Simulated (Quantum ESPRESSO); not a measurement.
# Valence band of Li₂S at several photon energies

Li₂S, cubic, space group Fm3̄m (No. 225); a = 5.689 Å. Computed with PBEsol in Quantum ESPRESSO (a plane-wave cutoff of 544 eV and 8 × 8 × 8 k-points). Each shell's density of states is weighted with its atomic cross section and its angular factor (linearly polarised light, analyser at 30°) and broadened (Gaussian of 0.45 eV, Lorentzian of 0.2 eV).

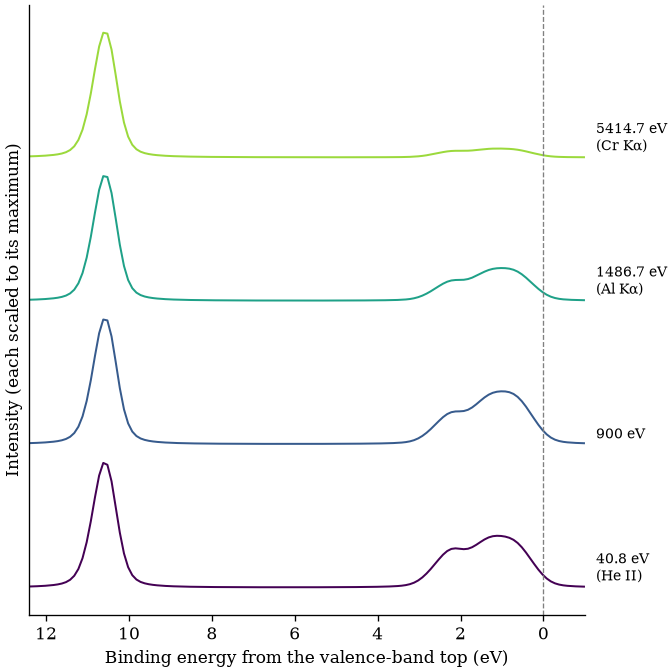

Shares of the plotted intensity:

| photon energy | S 3s (%) | S 3p (%) | Li 2s (%) |
| --- | --- | --- | --- |
| 40.8 eV (He II) | 45 | 44 | 9 |
| 900 eV | 49 | 51 | 0 |
| 1486.7 eV (Al Kα) | 61 | 39 | 0 |
| 5414.7 eV (Cr Kα) | 86 | 14 | 0 |

The strongest peak in the plot stays near 10.6 eV at every photon energy. S 3s gives 45 % of the plotted intensity at 40.8 eV and 86 % at 5414.7 eV.

Kohn–Sham levels stand in for ionisation energies here, which is an approximation.

Wall times in the study that this comes from, which may hold more runs than are used here (PBEsol, Li2S, 3 atoms, k-mesh 8×8×8, cutoff 544.2 eV), all on 2 MPI ranks of Arm Neoverse V1, shared host:

| program | run | wall time |
| --- | --- | --- |
| Quantum ESPRESSO's pw.x | SCF | 5.4 s |
| Quantum ESPRESSO's projwfc.x | projections | 1.1 s |

Each time is that of one step. Some steps read the files of earlier runs, which need not all be listed here.

[This study's Quantum ESPRESSO runs used version 7.5.]
